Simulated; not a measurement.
# Al: the γ surface of a lattice plane

A grid of calculations on Al (P6_3/mmc, No. 194; 8 atoms in the cell), to see where the energy is lowest and how it rises around there.

Computed with an electronic-structure code (DFT LDA+D3(BJ), scalar-relativistic, plane waves, PAW, unless a step's input says otherwise).

14 further runs of the same task are left out: 2 for a known fault of the program, 1 that didn't finish, 11 set aside as unsound or not needed.

**1. The system as given**

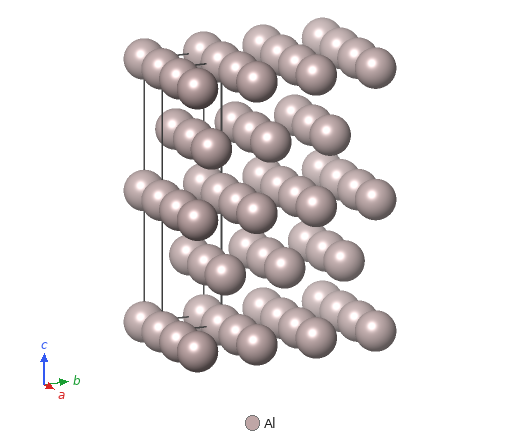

The starting structure, seen slightly off an axis (aluminium light grey). 3×3×1 cells are drawn. Atoms on the faces are drawn again on the opposite ones.

Coordinates:

```cif
data_structure
_symmetry_space_group_name_H-M 'P 1'
_symmetry_Int_Tables_number 1
_cell_length_a 2.7749
_cell_length_b 2.7749
_cell_length_c 9.1066
_cell_angle_alpha 90.000
_cell_angle_beta 90.000
_cell_angle_gamma 120.000
_cell_volume 60.73
loop_
_atom_site_label
_atom_site_type_symbol
_atom_site_fract_x
_atom_site_fract_y
_atom_site_fract_z
_atom_site_occupancy
Al1 Al 0.00000 0.00000 0.00000 1
Al2 Al 0.33333 0.66667 0.25000 1
Al3 Al 0.00000 0.00000 0.50000 1
Al4 Al 0.66667 0.33333 0.75000 1
```

It goes back to an entry of the Materials Project, which need not be the stable form.

It is the result of an earlier relaxation at this level (volume 15.18 Å³/atom; gap on the mesh: none (metal)).

**2. The zero of the map: the relaxed cell repeated 2 times**

File input.yaml:

```yaml
crystal:
  lattice:
    - [-2.7749349733, 0.0, 0.0]
    - [-1.3874674867, -2.4031641807, 0.0]
    - [0.0, 0.0, 18.213157179]
  atoms:
    - { symbol: Al, position: [0.0, 0.0, 0.5] }
    - { symbol: Al, position: [0.0, 0.0, 0.0] }
    - { symbol: Al, position: [0.3333333333, 0.3333333333, 0.125] }
    - { symbol: Al, position: [0.3333333333, 0.3333333333, 0.625] }
    - { symbol: Al, position: [0.0, 0.0, 0.25] }
    - { symbol: Al, position: [0.0, 0.0, 0.75] }
    - { symbol: Al, position: [0.6666666667, 0.6666666667, 0.375] }
    - { symbol: Al, position: [0.6666666667, 0.6666666667, 0.875] }
basis:
  ecutwfc: 420
kpoints:
  mp_grid: { grid: [16, 16, 3] }
hamiltonian:
  xc: lda
  pseudopotentials: { kind: paw, paw: { folder: soft_1 } }
  dispersion: d3bj
scf:
  occupations: { method: gaussian, width: 0.15 }
output:
  forces: true
  stress: true
  eigenvalues: true
  write_density: true
  write_potential: true
  elf: true
  volumetric_format: npy
```

The run is started by

```bash
$ dft run input.yaml --threads 2 --pin off --max-ram 4096MiB --backend cpu --events-out ev --progress --plain --runs-dir out
```

What it wrote, shortened:

```text
Warning: <dir> the record states the generating functional pbe (its physics header spells it `PBE`), which answers neither for hamiltonian.xc's functional nor for the lda family's — results may be inconsistent (PPs are generated against a specific XC)
Warning: the engine holds no damping parameters fitted to this dispersion correction and functional, so the run takes those fitted to pbe (hamiltonian.dispersion, under Limitations)
Warning: RAYON_NUM_THREADS=2 ignored (pool sized by the plan → 2); use --threads N
[...]
Pseudopotentials: kind: paw
Pseudopotential: Al, paw, valence charge 3, recommended cutoff 420 eV (normal), <dir>
Functional definition: SPW92
[...]
Crystal: 8 atoms, lattice volume = 121.457 Å³
Basis set: ecut = 420 eV, 2389 PW (Γ)
Bands: 20, of which v1, the nominal top of the filled ones, is band 12 counted from 1 (11 counted from 0)
Symmetry: 48 space group operations
[...]
Entropy (-TS):   -0.033156 eV (-4.144 meV/atom)
Fermi energy:    8.622634 eV
[...]
--- Forces (eV/Å), atoms counted from 1 ---
  atom   1  Al     0.00000000    -0.00000000     0.00000000
  atom   2  Al     0.00000000     0.00000000     0.00000000
  atom   3  Al    -0.00000000     0.00000000     0.00000000
  atom   4  Al    -0.00000000     0.00000000     0.00000000
  atom   5  Al     0.00000000     0.00000000    -0.00000000
  atom   6  Al     0.00000000     0.00000000    -0.00000000
  atom   7  Al     0.00000000    -0.00000000    -0.00000000
  atom   8  Al     0.00000000    -0.00000000    -0.00000000
[...]
--- Stress (GPa, compression-positive) ---
       -0.184383       0.000000       0.000000
        0.000000      -0.184383       0.000000
        0.000000       0.000000       0.177721
  P = ⅓ Tr σ = -0.0637 GPa (-0.637 kbar)
--- Band table (eV; the first three rows and the last of 60) ---
  k-point 0: bands = ["-3.0654", "-2.6213", "-2.6213", "-1.2990", "-1.2973", "0.8778", "0.8778", "3.7135", "4.0381", "7.6426", "7.6426", "12.1013", "12.1148", "17.1264", "17.1264", "19.8752", "19.8752", "19.9706", "19.9706", "20.1989"]
[...]
```

It took 9.5 s on 2 threads of Arm Neoverse N1, shared host; peak memory 0.4 GiB.

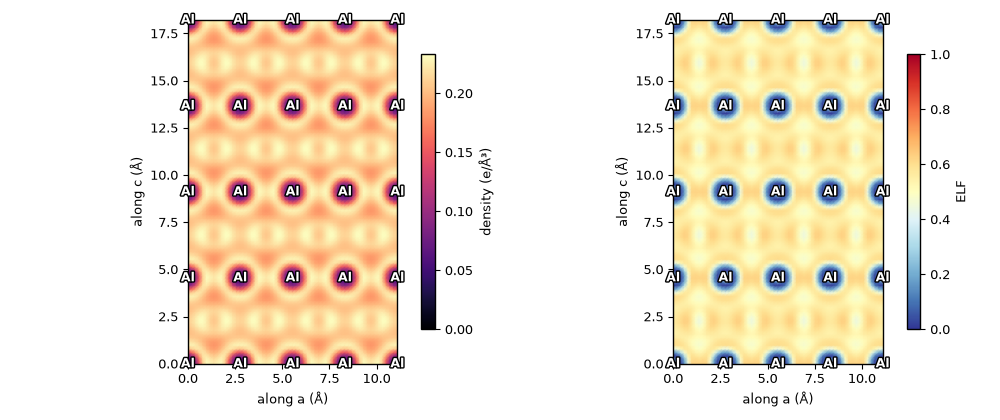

Density (left) and ELF (right) in a lattice plane of the grid's cell (edges 2.77 and 18.21 Å, at 0.000 of the third edge), which holds Al. Only atoms in the plane are labelled. Both are smooth fields of the valence electrons: close to the nuclei they are not physical.

Maxima of ELF outside the ion cores: 0.65 beside Al, off the lines to its neighbours, 1.1 Å from Al; 0.63 on the Al–Al line, 1.1 Å from Al; 0.62 between the atoms, 1.7 Å from Al.

**3. The grid**

Gamma surface: rigid slide across a plane, one fault a cell; the plane is (0 0 1) of the conventional cell.

The axes are (1) slide along a1: 9 values from 0.000 to 0.889, periodic; (2) slide along a2: 9 values from 0.000 to 0.889, periodic.

Nothing else is relaxed (rigid halves, spacing across the cut fixed). Energies count from the perfect crystal. Points are written as (first, second).

The two vectors of the plane (Å): (-2.775, 0.000, 0.000); (-1.387, -2.403, 0.000).

Of the runs on the grid, 8 are shown in the steps below; the others differ only in the two coordinates.

**4. Point (4/9, 6/9) of the map's two axes**

File input.yaml:

```yaml
crystal:
  lattice:
    - [-2.7749349733, 0.0, 0.0]
    - [-1.3874674867, -2.4031641807, 0.0]
    - [-2.158282757, -1.6021094538, 18.213157179]
  atoms:
    - { symbol: Al, position: [-0.0277777778, -0.0416666667, 0.0625] }
    - { symbol: Al, position: [-0.25, -0.375, 0.5625] }
    - { symbol: Al, position: [0.0277777778, -0.125, 0.6875] }
    - { symbol: Al, position: [0.25, 0.2083333333, 0.1875] }
    - { symbol: Al, position: [-0.3611111111, -0.5416666667, 0.8125] }
    - { symbol: Al, position: [-0.1388888889, -0.2083333333, 0.3125] }
    - { symbol: Al, position: [0.25, 0.0416666667, 0.9375] }
    - { symbol: Al, position: [0.4722222222, 0.375, 0.4375] }
basis:
  ecutwfc: 420
kpoints:
  mp_grid: { grid: [16, 16, 3] }
hamiltonian:
  xc: lda
  pseudopotentials: { kind: paw, paw: { folder: soft_1 } }
  dispersion: d3bj
scf:
  occupations: { method: gaussian, width: 0.15 }
output:
  forces: true
  stress: true
  eigenvalues: true
```

The run is started by

```bash
$ dft run input.yaml --threads 2 --pin off --max-ram 4096MiB --backend cpu --events-out ev --progress --plain --runs-dir out
```

What it wrote, shortened:

```text
Warning: <dir> the record states the generating functional pbe (its physics header spells it `PBE`), which answers neither for hamiltonian.xc's functional nor for the lda family's — results may be inconsistent (PPs are generated against a specific XC)
Warning: the engine holds no damping parameters fitted to this dispersion correction and functional, so the run takes those fitted to pbe (hamiltonian.dispersion, under Limitations)
Warning: RAYON_NUM_THREADS=2 ignored (pool sized by the plan → 2); use --threads N
[...]
[... 3 set-up lines as earlier in the session ...]
[...]
  atom   5  Al     0.00818856    -0.01862953     0.07014931
  atom   6  Al     0.01158956     0.00005603     0.00154232
  atom   7  Al    -0.63738393     0.01800141    -1.51172584
  atom   8  Al    -0.00365370    -0.00136609     0.01065394
[...]
--- Stress (GPa, compression-positive) ---
        0.370663      -0.181936       1.898476
       -0.181936       0.237005      -0.232418
        1.898476      -0.232418       4.357338
  P = ⅓ Tr σ = 1.6550 GPa (16.550 kbar)
--- Band table (eV; the first three rows and the last of 386) ---
  k-point 0: bands = ["-3.0691", "-2.6390", "-2.6075", "-1.3091", "-1.2917", "0.8728", "0.8751", "3.6981", "4.0393", "7.6037", "7.6496", "12.0172", "12.1165", "16.8754", "17.1291", "19.9037", "19.9335", "19.9606", "20.0262", "20.0416"]
[...]
```

It took 66 s on 2 threads of Arm Neoverse N1, shared host; peak memory 0.96 GiB.

Energy on the map's scale: 0.90 J/m².

**5. Grid point (6/9, 6/9) of the map's two axes**

File input.yaml:

```yaml
crystal:
  lattice:
    - [-2.7749349733, 0.0, 0.0]
    - [-1.3874674867, -2.4031641807, 0.0]
    - [-2.7749349733, -1.6021094538, 18.213157179]
  atoms:
    - { symbol: Al, position: [-0.0416666667, -0.0416666667, 0.0625] }
    - { symbol: Al, position: [-0.375, -0.375, 0.5625] }
    - { symbol: Al, position: [-0.125, -0.125, 0.6875] }
    - { symbol: Al, position: [0.2083333333, 0.2083333333, 0.1875] }
    - { symbol: Al, position: [-0.5416666667, -0.5416666667, 0.8125] }
    - { symbol: Al, position: [-0.2083333333, -0.2083333333, 0.3125] }
    - { symbol: Al, position: [0.0416666667, 0.0416666667, 0.9375] }
    - { symbol: Al, position: [0.375, 0.375, 0.4375] }
basis:
  ecutwfc: 420
kpoints:
  mp_grid: { grid: [16, 16, 3] }
hamiltonian:
  xc: lda
  pseudopotentials: { kind: paw, paw: { folder: soft_1 } }
  dispersion: d3bj
scf:
  occupations: { method: gaussian, width: 0.15 }
output:
  forces: true
  stress: true
  eigenvalues: true
```

The run is started by

```bash
$ dft run input.yaml --threads 2 --pin off --max-ram 4096MiB --backend cpu --events-out ev --progress --plain --runs-dir out
```

What it wrote, shortened:

```text
Warning: <dir> the record states the generating functional pbe (its physics header spells it `PBE`), which answers neither for hamiltonian.xc's functional nor for the lda family's — results may be inconsistent (PPs are generated against a specific XC)
Warning: crystal.symmetry: narrowed to the stabiliser of the k-point mesh — unitary ops 6 → 2; excluded 4 operations that carry a point of the 16×16×3 mesh (shift [0, 0, 0]) off the mesh (the run samples exactly the mesh kpoints.mp_grid names, as under crystal.symmetry.detect: false, and [...]
Warning: the engine holds no damping parameters fitted to this dispersion correction and functional, so the run takes those fitted to pbe (hamiltonian.dispersion, under Limitations)
Warning: RAYON_NUM_THREADS=2 ignored (pool sized by the plan → 2); use --threads N
[...]
  atom   2  Al    -0.00052865    -0.00030522    -0.03358202
  atom   3  Al    -0.00079887    -0.00046123    -0.00884357
  atom   4  Al     0.00033035     0.00019073    -0.01643325
  atom   5  Al     0.00016291     0.00009405     0.09476336
  atom   6  Al    -0.00060359    -0.00034848    -0.00098411
  atom   7  Al    -0.00048314    -0.00027894    -2.47846222
  atom   8  Al     0.00034214     0.00019753     0.02054493
[...]
--- Stress (GPa, compression-positive) ---
        0.354887      -0.022849      -0.003230
       -0.022849       0.381270      -0.001865
       -0.003230      -0.001865       7.100958
  P = ⅓ Tr σ = 2.6124 GPa (26.124 kbar)
--- Band table (eV; the first three rows and the last of 209) ---
  k-point 0: bands = ["-3.0727", "-2.6492", "-2.5994", "-1.3160", "-1.2871", "0.8700", "0.8737", "3.6889", "4.0408", "7.5813", "7.6548", "11.9672", "12.1227", "16.7696", "17.1319", "19.9086", "19.9086", "19.9570", "19.9571", "20.0605"]
[...]
```

It took 36 s on 2 threads of Arm Neoverse N1, shared host; peak memory 0.64 GiB.

On the map this point reads 1.47 J/m².

**6. Point (0/9, 4/9) of the map's two axes**

File input.yaml:

```yaml
crystal:
  lattice:
    - [-2.7749349733, 0.0, 0.0]
    - [-1.3874674867, -2.4031641807, 0.0]
    - [-0.6166522163, -1.0680729692, 18.213157179]
  atoms:
    - { symbol: Al, position: [0.0, -0.0277777778, 0.0625] }
    - { symbol: Al, position: [0.0, -0.25, 0.5625] }
    - { symbol: Al, position: [0.3333333333, 0.0277777778, 0.6875] }
    - { symbol: Al, position: [0.3333333333, 0.25, 0.1875] }
    - { symbol: Al, position: [0.0, -0.3611111111, 0.8125] }
    - { symbol: Al, position: [0.0, -0.1388888889, 0.3125] }
    - { symbol: Al, position: [0.6666666667, 0.25, 0.9375] }
    - { symbol: Al, position: [0.6666666667, 0.4722222222, 0.4375] }
basis:
  ecutwfc: 420
kpoints:
  mp_grid: { grid: [16, 16, 3] }
hamiltonian:
  xc: lda
  pseudopotentials: { kind: paw, paw: { folder: soft_1 } }
  dispersion: d3bj
scf:
  occupations: { method: gaussian, width: 0.15 }
output:
  forces: true
  stress: true
  eigenvalues: true
```

The run is started by

```bash
$ dft run input.yaml --threads 2 --pin off --max-ram 4096MiB --backend cpu --events-out ev --progress --plain --runs-dir out
```

What it wrote, shortened:

```text
[...]
SCF converged after 6 iterations
Free energy (F): -4105.552234 eV
[...]
E sigma→0 (E₀):  -4105.534893 eV
Entropy (-TS):   -0.034681 eV (-4.335 meV/atom)
Fermi energy:    8.596626 eV
[...]
--- Forces (eV/Å), atoms counted from 1 ---
  atom   1  Al    -0.47724632     0.38420233     0.95363447
  atom   2  Al    -0.00075161     0.00120917    -0.01745108
  atom   3  Al    -0.01265085     0.00696343    -0.00535925
[...]
--- Stress (GPa, compression-positive) ---
        0.003782       0.085274      -1.300028
        0.085274       0.298770       1.162146
       -1.300028       1.162146       3.181309
  P = ⅓ Tr σ = 1.1613 GPa (11.613 kbar)
--- Band table (eV; the first three rows and the last of 386) ---
  k-point 0: bands = ["-3.0676", "-2.6334", "-2.6118", "-1.3052", "-1.2942", "0.8742", "0.8761", "3.7032", "4.0386", "7.6160", "7.6472", "12.0455", "12.1137", "16.9433", "17.1281", "19.9144", "19.9424", "19.9736", "20.0179", "20.0422"]
[...]
```

Wall time 65 s (2 threads of Arm Neoverse N1, shared host); peak memory 0.96 GiB.

On the map this point reads 0.60 J/m².

**7. Point (0/9, 1/9) of the map's two axes**

File input.yaml:

```yaml
crystal:
  lattice:
    - [-2.7749349733, 0.0, 0.0]
    - [-1.3874674867, -2.4031641807, 0.0]
    - [-0.1541630541, -0.2670182423, 18.213157179]
  atoms:
    - { symbol: Al, position: [0.0, -0.0069444444, 0.0625] }
    - { symbol: Al, position: [0.0, -0.0625, 0.5625] }
    - { symbol: Al, position: [0.3333333333, 0.2569444444, 0.6875] }
    - { symbol: Al, position: [0.3333333333, 0.3125, 0.1875] }
    - { symbol: Al, position: [0.0, -0.0902777778, 0.8125] }
    - { symbol: Al, position: [0.0, -0.0347222222, 0.3125] }
    - { symbol: Al, position: [0.6666666667, 0.5625, 0.9375] }
    - { symbol: Al, position: [0.6666666667, 0.6180555556, 0.4375] }
basis:
  ecutwfc: 420
kpoints:
  mp_grid: { grid: [16, 16, 3] }
hamiltonian:
  xc: lda
  pseudopotentials: { kind: paw, paw: { folder: soft_1 } }
  dispersion: d3bj
scf:
  occupations: { method: gaussian, width: 0.15 }
output:
  forces: true
  stress: true
  eigenvalues: true
```

The run is started by

```bash
$ dft run input.yaml --threads 2 --pin off --max-ram 4096MiB --backend cpu --events-out ev --progress --plain --runs-dir out
```

What it wrote, shortened:

```text
[...]
SCF converged after 6 iterations
Free energy (F): -4105.776016 eV
[...]
E sigma→0 (E₀):  -4105.759662 eV
Entropy (-TS):   -0.032708 eV (-4.088 meV/atom)
Fermi energy:    8.614009 eV
[...]
--- Forces (eV/Å), atoms counted from 1 ---
  atom   1  Al     0.01775933     0.16785945     0.10657373
  atom   2  Al     0.00168267     0.00300604    -0.00226592
  atom   3  Al    -0.00280566    -0.00051814    -0.00160527
[...]
--- Stress (GPa, compression-positive) ---
       -0.294327       0.065139       0.084213
        0.065139       0.003701       0.553554
        0.084213       0.553554       0.574416
  P = ⅓ Tr σ = 0.0946 GPa (0.946 kbar)
--- Band table (eV; the first three rows and the last of 386) ---
  k-point 0: bands = ["-3.0656", "-2.6228", "-2.6202", "-1.2994", "-1.2973", "0.8774", "0.8776", "3.7124", "4.0380", "7.6394", "7.6430", "12.0969", "12.1122", "17.1006", "17.1265", "19.8751", "19.8956", "19.9686", "19.9894", "20.1780"]
[...]
```

It took 66 s on 2 threads of Arm Neoverse N1, shared host; peak memory 0.96 GiB.

That is 0.07 J/m² from the zero.

**8. Variant: symmetry.detect false, lower_state_search standard**

Edit input.yaml of step 7 so:

```diff
@@ -14,2 +14,3 @@
     - { symbol: Al, position: [0.6666666667, 0.6180555556, 0.4375] }
+  symmetry: { detect: false }
 basis:
@@ -24,5 +25,6 @@
   occupations: { method: gaussian, width: 0.15 }
+  lower_state_search: standard
 output:
   forces: true
+  eigenvalues: true
   stress: true
-  eigenvalues: true
```

The run is started by

```bash
$ dft run input.yaml --threads 2 --pin off --max-ram 4096MiB --backend cpu --events-out ev --progress --plain --runs-dir out
```

What it wrote, shortened:

```text
Warning: <dir> the record states the generating functional pbe (its physics header spells it `PBE`), which answers neither for hamiltonian.xc's functional nor for the lda family's — results may be inconsistent (PPs are generated against a specific XC)
Warning: the engine holds no damping parameters fitted to this dispersion correction and functional, so the run takes those fitted to pbe (hamiltonian.dispersion, under Limitations)
Warning: RAYON_NUM_THREADS=2 ignored (pool sized by the plan → 2); use --threads N
[...]
[... 3 set-up lines as earlier in the session ...]
[...]
  atom   5  Al     0.01472226     0.02161585     0.00788627
  atom   6  Al    -0.00102969     0.00227618     0.00080048
  atom   7  Al    -0.04117760    -0.20564668    -0.11428663
  atom   8  Al    -0.00081068    -0.00252703     0.00091370
[...]
--- Stress (GPa, compression-positive) ---
       -0.294327       0.065139       0.084213
        0.065139       0.003701       0.553554
        0.084213       0.553554       0.574416
  P = ⅓ Tr σ = 0.0946 GPa (0.946 kbar)
--- Band table (eV; the first three rows and the last of 386) ---
  k-point 0: bands = ["-3.0656", "-2.6228", "-2.6202", "-1.2994", "-1.2973", "0.8774", "0.8776", "3.7124", "4.0380", "7.6394", "7.6430", "12.0969", "12.1122", "17.1006", "17.1265", "19.8751", "19.8956", "19.9686", "19.9894", "20.1780"]
[...]
```

Run time: 66 s. Hardware: 2 threads of Arm Neoverse N1, shared host; peak memory 0.96 GiB.

```
    run     ending  energy change  pressure (GPa)  gap (eV)  force (eV/Å)  cycles  time
 step 7  converged              0             0.1      0.00          0.24       6  66 s
variant  converged   0.0 meV/atom             0.1      0.00          0.24       6  66 s
```

The changed input (use of symmetry and search for lower states) leaves the energy the same to the digits printed.

**9. The run at (4/9, 7/9) of the map's two axes**

File input.yaml:

```yaml
crystal:
  lattice:
    - [-2.7749349733, 0.0, 0.0]
    - [-1.3874674867, -2.4031641807, 0.0]
    - [-2.3124458111, -1.8691276961, 18.213157179]
  atoms:
    - { symbol: Al, position: [-0.0277777778, -0.0486111111, 0.0625] }
    - { symbol: Al, position: [-0.25, -0.4375, 0.5625] }
    - { symbol: Al, position: [0.0277777778, -0.2013888889, 0.6875] }
    - { symbol: Al, position: [0.25, 0.1875, 0.1875] }
    - { symbol: Al, position: [-0.3611111111, -0.6319444444, 0.8125] }
    - { symbol: Al, position: [-0.1388888889, -0.2430555556, 0.3125] }
    - { symbol: Al, position: [0.25, -0.0625, 0.9375] }
    - { symbol: Al, position: [0.4722222222, 0.3263888889, 0.4375] }
basis:
  ecutwfc: 420
kpoints:
  mp_grid: { grid: [16, 16, 3] }
hamiltonian:
  xc: lda
  pseudopotentials: { kind: paw, paw: { folder: soft_1 } }
  dispersion: d3bj
scf:
  occupations: { method: gaussian, width: 0.15 }
output:
  forces: true
  stress: true
  eigenvalues: true
  write_density: true
  write_potential: true
  elf: true
  volumetric_format: npy
```

The run is started by

```bash
$ dft run input.yaml --threads 2 --pin off --max-ram 4096MiB --backend cpu --events-out ev --progress --plain --runs-dir out
```

What it wrote, shortened:

```text
[...]
SCF converged after 6 iterations
Free energy (F): -4105.380824 eV
[...]
E sigma→0 (E₀):  -4105.364024 eV
Entropy (-TS):   -0.033601 eV (-4.200 meV/atom)
Fermi energy:    8.595102 eV
[...]
--- Forces (eV/Å), atoms counted from 1 ---
  atom   1  Al     0.50831948    -0.29286322     1.66645118
  atom   2  Al     0.00350732    -0.00235166    -0.02471676
  atom   3  Al     0.00575305    -0.00399905    -0.00633357
[...]
--- Stress (GPa, compression-positive) ---
        0.368719      -0.216314       1.595899
       -0.216314       0.333159      -1.027372
        1.595899      -1.027372       4.874023
  P = ⅓ Tr σ = 1.8586 GPa (18.586 kbar)
--- Band table (eV; the first three rows and the last of 386) ---
  k-point 0: bands = ["-3.0698", "-2.6411", "-2.6058", "-1.3107", "-1.2907", "0.8722", "0.8747", "3.6961", "4.0396", "7.5988", "7.6507", "12.0061", "12.1178", "16.8506", "17.1296", "19.8971", "19.9296", "19.9530", "20.0265", "20.0525"]
[...]
```

Run time: 94 s. Hardware: 2 threads of Arm Neoverse N1, shared host; peak memory 0.96 GiB.

Axes a, b and c in the maps are those of this run's conventional cell (a, b, c = 4.806, 2.775, 18.244 Å).

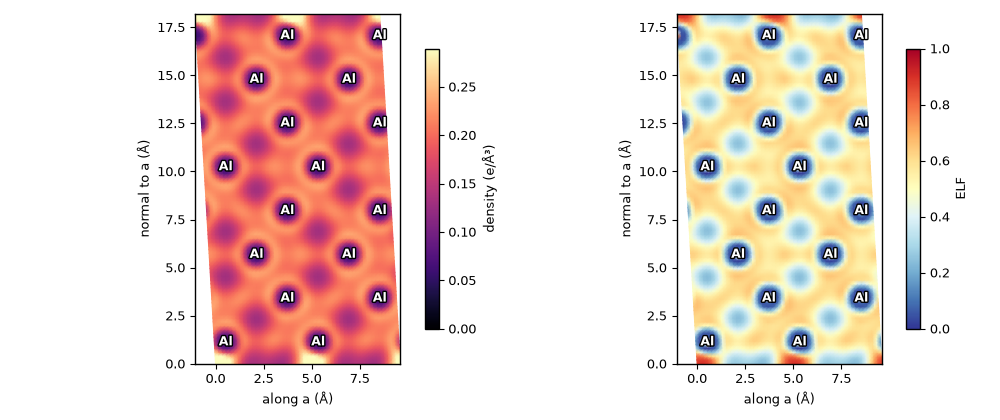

Density (left) and ELF (right) in a lattice plane of the grid's cell (edges 4.81 and 18.24 Å, at 0.000 of the third edge), which holds Al. Only atoms in the plane are labelled; the density scale stops at 0.29 e/Å³. Both are smooth fields of the valence electrons: close to the nuclei they are not physical.

Outside the cores ELF peaks at 0.90 on the Al–Al line, 1.2 Å from Al; 0.66 beside Al, off the lines to its neighbours, 1.1 Å from Al.

Energy on the map's scale: 1.02 J/m².

**10. The same system, input altered**

Edit input.yaml of step 9 so:

```diff
@@ -15,3 +15,3 @@
 basis:
-  ecutwfc: 420
+  ecutwfc: "400 eV"
 kpoints:
@@ -23,10 +23,7 @@
 scf:
-  occupations: { method: gaussian, width: 0.15 }
+  occupations: { method: tetrahedron_uncorrected }
+  algorithm: direct_min
 output:
   forces: true
+  eigenvalues: true
   stress: true
-  eigenvalues: true
-  write_density: true
-  write_potential: true
-  elf: true
-  volumetric_format: npy
```

The run is started by

```bash
$ dft run input.yaml --threads 2 --pin off --max-ram 4096MiB --backend cpu --events-out ev --progress --plain --runs-dir out
```

What it wrote:

```text
Error: inconsistent input (scf.algorithm, scf.occupations.method): direct minimisation with tetrahedron occupations — the free energy that is minimised is that of smeared or fixed occupations, and a tetrahedron fill has neither; use a smearing scheme or fixed occupations, or the default algorithm without scf.convergence.dm_fallback
```

Run time: 0.04 s. Hardware: 2 threads of Arm Neoverse N1, shared host; peak memory 0.031 GiB.

(Continued in part 2 of 2.)
